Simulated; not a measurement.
# The substitutional impurity Zr_Sn in SnO2 (P4_2/mnm) at charge −1, part 2 of 2

One charge state (−1) of a substitutional impurity in SnO2 (P4_2/mnm), run in a cell of 72 host atoms with 1 Sn taken out and 1 Zr put in.

Plane-wave PAW DFT, r2SCAN; relaxation and single points of a defect supercell at fixed charge in a uniform background.

So far: Set-up; Relaxation, r2SCAN.

**2. Relaxation, r2SCAN (continued)**

Level of this step: plane-wave PAW DFT, r2SCAN; relaxation of all atoms of a defect supercell at fixed charge in a uniform background; PAW set soft_1.

Step by step:

```
step  energy less that of the first step (eV)  largest force component (eV/Å)
   1                                   0.0000                          2.0575
   2                                  -1.4781                          0.7276
   3                                  -1.7387                          0.1113
   4                                  -1.7396                          0.0299
   5                                  -1.7397                          0.0067
```

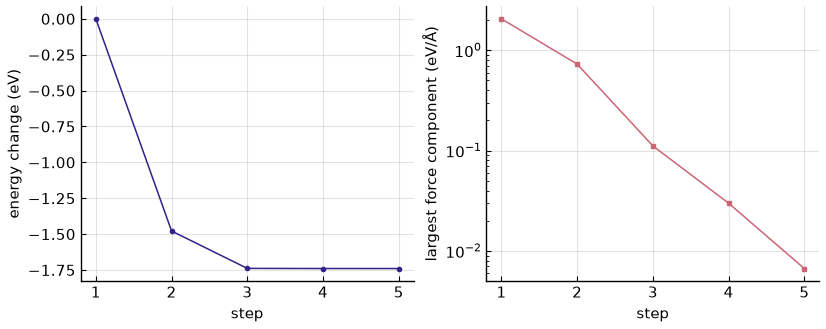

Energy and largest force along the relaxation.

The atoms that moved most (Å, from the sites as typed, ahead of the random displacement, the mean shift of all atoms taken out):

```
atom      dx      dy      dz  length
 O34  -0.011   0.009   0.023   0.027
 O45   0.010  -0.009  -0.023   0.027
 O28  -0.010   0.009  -0.023   0.027
 O51   0.010  -0.010   0.023   0.027
 O71   0.017   0.019  -0.001   0.025
 O18  -0.017  -0.018   0.001   0.025
Sn67   0.012   0.012   0.001   0.017
 Sn7  -0.011  -0.012  -0.001   0.016
```

The largest force component ends at 0.0067 eV/Å, within the tolerance of 0.02 eV/Å. The energy fell by 1.74 eV, counted from the randomly displaced start.

Neighbours of Zr68 at the end:

```
atom  distance (Å)
 O71         2.084
 O18         2.084
 O51         2.092
 O45         2.092
 O28         2.092
 O34         2.092
Sn62         3.211
Sn56         3.211
```

**3. Levels and charges at this geometry**

The relaxed structure is kept and the sampling changed to a 2×2×2 shifted mesh. This run also reports how far each state near the gap is spread, and the spin density at the nuclei.

The sampling is now a 2×2×2 shifted mesh.

Contents of qm1_M1.point/input.yaml:

```yaml
crystal:
  checkpoint: "../qm1_M1.relax.run"
  host: checkpoint
total_charge: -1
basis:
  ecutwfc: 500
  xc_grid: 2
hamiltonian:
  xc: r2scan
  pseudopotentials: { kind: paw, paw: { folder: soft_1 } }
kpoints:
  mp_grid: { grid: [2, 2, 2], shift: [0.5, 0.5, 0.5] }
magnetization:
  spin_polarized: true
  initial_magnetization: 1
  spin_locking: { lock_magnetization: hard }
scf:
  occupations: { method: fermi_dirac, width: 0.01 }
  max_iter: 60
output:
  forces: true
  eigenvalues: true
  charged_corrections:
    epsilon: [4.6, 4.6, 4.91]
    static_epsilon: [13.48, 13.48, 10.42]
    defect_position: [0.5, 0.5, 0.666667]
  eigenstates: { localisation: true }
  populations: true
  efg: {}
  band_densities: [{ bands: [v1, v1] }, { bands: [c1, c1] }]
  write_density: true
  write_potential: true
  volumetric_format: npy
  elf: true
checkpoint:
  read: "../qm1_M1.relax.run"
  write: "../qm1_M1.point.run"
  compress: false
  write_wavefunctions: false
  write_every: 100000
```

On the command line:

```console
> dft run input.yaml --threads 4 --pin off --max-ram 15073MiB --backend cpu --events-out ev --progress --plain --runs-dir out
```

Numbers of over 12 decimals in the logs are rounded to 6 here.

The program printed:

```text
[...]
crystal.checkpoint: the structure is that of <dir>, a `relax` run, at its step 5: its result, under r2scan at a charge of -1 e; 72 atoms read, 0 with a starting moment; crystal.structure_sha256 for this input is
Zr, Sn: output.efg is read without spin–orbit coupling, which moves field gradients at and beside such atoms by some per cent and up to a factor of two; PAW files take it under magnetization.noncollinear and magnetization.spin_orbit
[...]
Crystal: 72 atoms, lattice volume = 869.415 Å³
Basis set: ecut = 500 eV, 22119 PW (Γ), exchange–correlation on 144×144×144 points (8 copies of the dense FFT grid, shifted against one another)
Bands: 384, of which v1, the nominal top of the filled ones, is band 312 counted from 1 (311 counted from 0)
Symmetry: 1 space group operations
[...]
k-points: 4 of 8 (time reversal used)
[...]
Stability of the state it starts from, as read at its close in the collinear treatment: not read, because the mixer in use, unlike msr1, does not test its closes by its own steps (another_mixer); its run was given moments
Starting moments: Σ|m| = 1 μB on 72 of 72 sites; this step starts from the density that it was given
[...]
SCF iter   8: F=-170380.426706 eV  HF=-170380.426706 eV  |F-HF|=2.73e-8  |Δ(HF+E_count)|=   1.15e-8  Δρ=1.14e-6 (↑1.05e-6 ↓1.14e-6)  dr2=2.06e-8  dr2_τ=3.18e-10  dr2_m=1.57e-10  M=1.000 μB ∫|m|=1.059 μB  ethr=1.06e-11  ⟨swp⟩=7.5  Hψ=15687  notcnv=0
SCF 1 converged in 8 iterations: F = -170380.426706 eV  dr2 = 2.06e-8
[...]
this state was not tested for a lower state beside it, because the mixer in use, unlike msr1, does not test its closes by its own steps (another_mixer; see scf.mixing.algorithm and scf.lower_state_search)
SCF converged after 8 iterations
Magnetization: 1.0000 μB (312.0000 up, 311.0000 down)
Absolute magnetization: 1.0407 μB (∫|ρ↑−ρ↓|, with the PAW one-centre terms)
[...]
Per-site moments (μB) at R_I (Å): [(0.00871393, 0.847781), (0.00919662, 0.847877), (0.00842553, 0.847781), [... 69 left out ...]
Free energy (F): -170380.426706 eV
[...]
Internal energy: -170380.426706 eV  (E = F + TS)
E sigma→0 (E₀):  -170380.426706 eV
Fermi energy:    11.937688 (↑ 12.586612, ↓ 10.385174) eV
[...]
--- Forces (eV/Å), atoms counted from 1 ---
  atom   1  Sn     0.00340199    -0.00280208    -0.00278443
  atom   2  Sn    -0.00051548     0.00028706     0.00491171
  [... 15 atoms left out ...]
  atom  18  O      0.00016341     0.00020472    -0.01520100
  [... 9 atoms left out ...]
  atom  28  O     -0.00549206     0.00771104     0.01354491
  [... 5 atoms left out ...]
  atom  34  O     -0.00458579     0.00486818    -0.01383879
  [... 10 atoms left out ...]
  atom  45  O      0.00602782    -0.00579313     0.01189235
  [... 5 atoms left out ...]
  atom  51  O      0.00571153    -0.00577529    -0.00937295
  [... 1 atom left out ...]
  atom  53  O      0.01052755     0.00672713     0.02037523
  [... 2 atoms left out ...]
  atom  56  Sn     0.00064272    -0.00277363     0.00597171
  [... 5 atoms left out ...]
  atom  62  Sn     0.00092090    -0.00164470    -0.00949532
  [... 5 atoms left out ...]
  atom  68  Zr    -0.00309259    -0.00031344     0.00059117
  [... 2 atoms left out ...]
  atom  71  O      0.00282820     0.00132358     0.01392090
  [... 1 atom left out ...]
  max |Σ_I F_I| component: 7.65e-4 eV/Å
--- PAW observables at the nuclei: V_zz in 10²¹ V/m², potentials from the cell's mean, atoms counted from 1 ---
  [... 34 lines on atoms farther from the defect left out ...]
  atom  18  O  V_zz =    -6.992993   η = 0.8107   by run symmetry: allowed
            electrostatic potential = -627.204736 V   contact ρ = 2155.595644 e/Å³   contact ρ_s (e/Å³): all electrons +0.269692, valence +0.277326
  [... 18 lines on atoms farther from the defect left out ...]
  atom  28  O  V_zz =    +7.335706   η = 0.8088   by run symmetry: allowed
[...]
atom  34  O  V_zz =    +7.336084   η = 0.8089   by run symmetry: allowed
[...]
atom  45  O  V_zz =    +7.333183   η = 0.8083   by run symmetry: allowed
[...]
atom  51  O  V_zz =    +7.332564   η = 0.8089   by run symmetry: allowed
[...]
atom  53  O  V_zz =   -10.257052   η = 0.1185   by run symmetry: allowed
[...]
atom  56  Sn V_zz =    +4.388042   η = 0.5081   by run symmetry: allowed
[...]
atom  62  Sn V_zz =    +4.392150   η = 0.5066   by run symmetry: allowed
[...]
atom  68  Zr V_zz =    +8.683663   η = 0.4339   by run symmetry: allowed
[...]
atom  71  O  V_zz =    -6.986383   η = 0.8110   by run symmetry: allowed
[...]
F Makov-Payne    = n/a  (the rows are of the electrons' constant alone; dft place-levels tells what screens the charge)
[...]
--- Band table (eV; the first three rows and the last of 8) ---
[...]
[... further k-points left out ...]
--- Löwdin populations: 72 sites ---
  site symbol       q [e]    m [muB]
     0     Sn     12.1741     0.0279
     1     Sn     12.1727     0.0293
  [... 15 atoms left out ...]
    17      O      6.8312     0.0109
  [... 9 atoms left out ...]
    27      O      6.8336     0.0083
  [... 5 atoms left out ...]
    33      O      6.8337     0.0083
  [... 10 atoms left out ...]
    44      O      6.8336     0.0083
  [... 5 atoms left out ...]
    50      O      6.8335     0.0083
  [... 1 atom left out ...]
    52      O      6.8704     0.0087
  [... 2 atoms left out ...]
    55     Sn     12.1644     0.0211
  [... 5 atoms left out ...]
    61     Sn     12.1644     0.0211
  [... 5 atoms left out ...]
    67     Zr     10.3664     0.0092
  [... 2 atoms left out ...]
    70      O      6.8311     0.0109
  [... 1 atom left out ...]
  spilling = 0.005037 (of n_electrons = 623.000000)
--- Band densities, each state counted as filled ---
  window                                       electrons  max residual (eV)  cut levels
  bands: [v1, v1]                    1.000000 + 1.000000             1.8e-4           0
  bands: [c1, c1]                    1.000000 + 1.000000             5.4e-5           1
```

It took 7.9 min on 4 threads of Arm Neoverse V1, shared host; peak memory 8.1 GiB; 31 min of CPU time.

Under r2SCAN at a 2×2×2 shifted mesh the largest force component on this structure is 0.02 eV/Å.

From eigenstates.tsv, first k-point; energies on the run's zero. The participation number counts the atoms that a state is spread over, of 72; bands count from 0.

```
spin  band  energy (eV)  occupation  participation  largest share on  share
down   305        8.367        1.00           40.1               O17   0.04
down   306        8.374        1.00           39.1               O24   0.04
down   307        8.457        1.00           34.8                O6   0.05
down   308        8.471        1.00           34.3               O24   0.05
down   309        8.480        1.00           49.1               O51   0.02
down   310        8.807        1.00           48.8                O3   0.02
down   311       11.962        0.00           68.5               Sn1   0.02
down   312       13.283        0.00           10.6              Zr68   0.28
down   313       13.386        0.00           47.7              Sn20   0.04
down   314       13.658        0.00           54.8               Sn7   0.05
down   315       13.768        0.00           13.9              Zr68   0.24
  up   306        8.356        1.00           39.1               O24   0.04
  up   307        8.439        1.00           34.9                O6   0.05
  up   308        8.453        1.00           34.3               O24   0.05
  up   309        8.462        1.00           49.0               O51   0.02
  up   310        8.789        1.00           48.8                O4   0.02
  up   311       11.911        1.00           68.5               Sn1   0.02
  up   312       13.254        0.00           11.9              Zr68   0.26
  up   313       13.338        0.00           47.7              Sn20   0.04
  up   314       13.613        0.00           55.2               Sn7   0.05
  up   315       13.736        0.00           12.7              Zr68   0.26
  up   316       14.030        0.00           52.0              Zr68   0.06
```

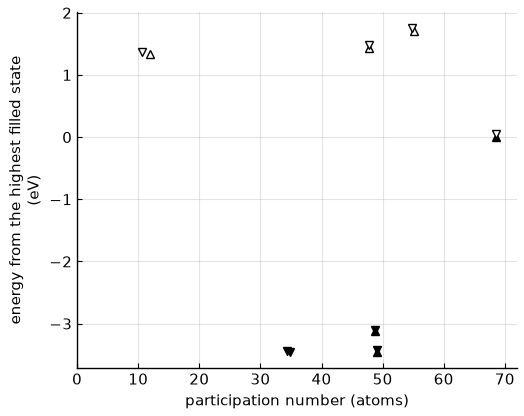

States next to the filling edge at the first k-point: energy against spread. Filled marks are occupied, open marks empty; triangles up and down are the spins.

Under r2SCAN at the first k-point of a 2×2×2 shifted mesh, the highest filled state is spin up, spread over 68 of 72 atoms, and the lowest empty one, 0.05 eV above it, is spin down, spread over 68 of 72 atoms.

Valence electrons by atom (Löwdin), nearest atoms first, with the excess over far atoms of the same element, which can also hold differences between inequivalent host sites (the log counts sites from 0):

```
atom  distance from the centre (Å)  electrons  excess
Zr68                          0.01     10.366       -
 O71                          2.08      6.831  -0.039
 O18                          2.08      6.831  -0.039
 O45                          2.09      6.834  -0.036
 O28                          2.09      6.834  -0.036
 O51                          2.09      6.834  -0.037
 O34                          2.10      6.834  -0.036
Sn62                          3.20     12.164  -0.008
```

The atoms' spheres hold 0.59 of the 1 μB, none over 0.02 μB.

Isotropic hyperfine couplings from the contact spin densities (Fermi contact term with core polarisation, no dipolar part), the largest:

```
atom  isotope  distance from the centre (Å)  contact spin density (e/Å³)  A (MHz)
 Sn2    119Sn                          7.45                         6.41  -1593.0
 Sn8    119Sn                          7.45                         6.41  -1592.6
Sn55    119Sn                          5.85                         6.08  -1509.3
 Sn1    119Sn                          5.85                         6.07  -1508.5
Sn37    119Sn                          5.86                         5.96  -1480.3
Sn19    119Sn                          5.86                         5.96  -1480.1
Sn32    119Sn                          4.76                         5.88  -1459.5
Sn50    119Sn                          4.76                         5.87  -1458.3
Sn20    119Sn                          5.74                         5.77  -1432.5
Sn26    119Sn                          5.73                         5.77  -1432.4
```

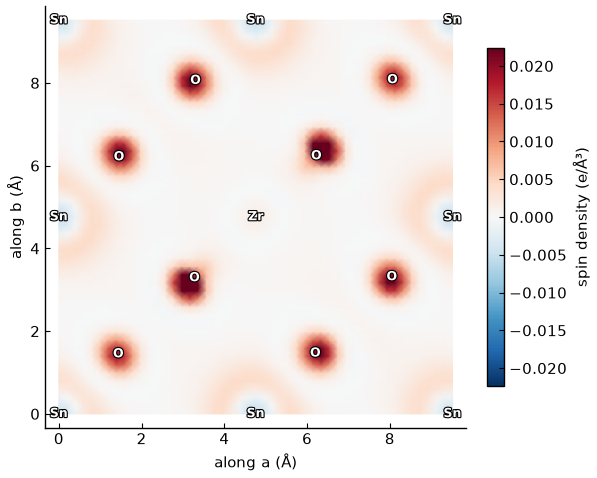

Spin density in the ab plane at fractional z = 0.667, through the centre, with atoms of Sn and O and Zr within 0.45 Å of it.

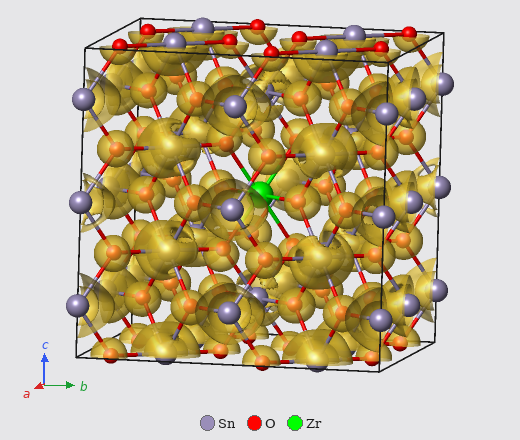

Surfaces of spin density = ±0.0031 e/Å³, which hold about 50 % of the integral of its size. The two colours are the two signs.

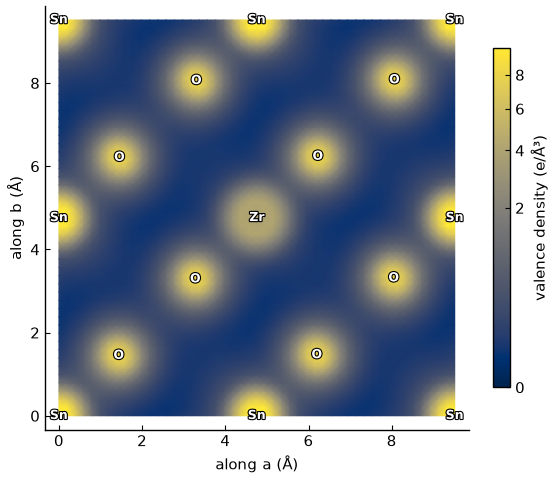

Valence density in the ab plane at fractional z = 0.667, through the centre, with atoms of Sn and O and Zr within 0.45 Å of it. It is the smooth field of the valence electrons, not physical close to the nuclei. The colour scale is stretched toward low values.

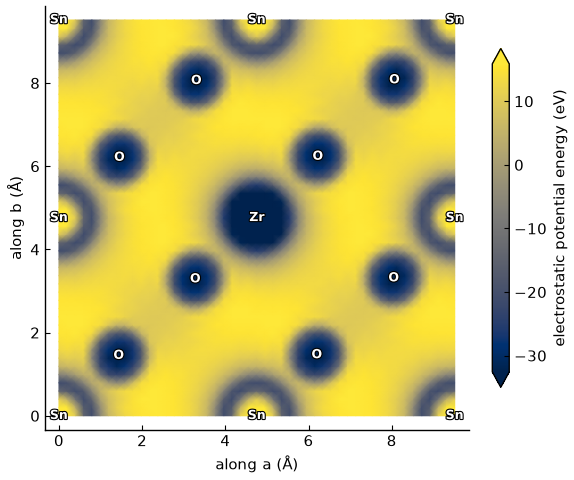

Electrostatic potential energy in the ab plane at fractional z = 0.667, through the centre, with atoms of Sn and O and Zr within 0.45 Å of it. With pseudopotentials it is smooth inside the atoms' cores, unlike the true potential.

From the caveats of place-levels on the r2SCAN run of this state at a 2×2×2 shifted mesh, each cut to its opening words:

- charge −1 (1 μB): it parts from the run at its places by a charge that spreads by about 3.9 Å along one vector (1.7 Å or more is wide), by its potential at epsilon [4.6, 4.6, [...]
- charge −1 (1 μB): a band-filling correction moves a carrier to the host's band edge, which changes its energy by -1.230 eV
- charge −1 (1 μB): flagged: stability check not made

**4. Results**

```yaml
charge: −1
total_moment: 1.00 μB, locked in the input
energy_gained_in_the_first_finished_relaxation_of_this_state_as_set_up: 1.74 eV, from the randomly displaced start
largest_displacement_from_the_ideal_sites: 0.03 Å
neighbours_of_zr68: O 2.08, O 2.08, O 2.09, O 2.09, O 2.09, O 2.09 Å
move_of_zr68_off_its_site: 0.00 Å
highest_filled_state_at_the_first_k_point: spin up, spread over 68 of 72 atoms
lowest_empty_state_at_the_first_k_point: 0.05 eV above it, spin down, spread over 68 of 72 atoms
```

**Reading.** At charge −1 the cell relaxes by 1.74 eV from its start (a figure that depends in part on that start) in its first finished relaxation; after the last one (r2SCAN) atoms stand up to 0.03 Å from the ideal sites; at the first k-point the highest filled state is spread over 68 of 72 atoms and the lowest empty one lies 0.05 eV above it. place-levels (r2SCAN) holds charge −1 at 1 μB, and puts (0/−1) at 1.81 eV (with band filling) above the valence top, with a gap of 1.80 eV. The energy fell by 1.740 eV from the randomly displaced start; against the sites as typed, O34 ends farthest off, by 0.03 Å, once the mean shift is taken out. Against a neutral run at the same places, place-levels reads the difference in charge as wide (3.94 Å where it is widest against the cell, wide from 1.66 Å); the carrier so read can be that of either run. Under r2SCAN at a 2×2×2 shifted mesh, the place-levels run that reads this state adds a band-filling term of -1.23 eV, which it does where it finds carriers beyond a band edge of the host. Under r2SCAN the spin or a carrier reads as spread out; as far as it is, those hyperfine couplings shrink as the cell grows and aren't those of a centre alone. What this leaves open: r2SCAN makes the gap too small and tends to spread out bound carriers; spin–orbit coupling, which can matter with heavy atoms, is left out.

[Logs are printed without paths, hosts, clocks, repeated set-up lines and the standing remarks that a program may print on its own settings, such as how far it seeks lower states.]

[Hosts, paths, dates, database ids (printed as entryN), source tags and the programs' standing remarks are cut or masked in the printed files.]

[A defect's name tells the site on which it was built; relaxed atoms can leave that site.]

[For some hosts the program warned that the k-mesh of the response run may be too coarse for force constants and the static dielectric constant; such warnings are not shown here.]
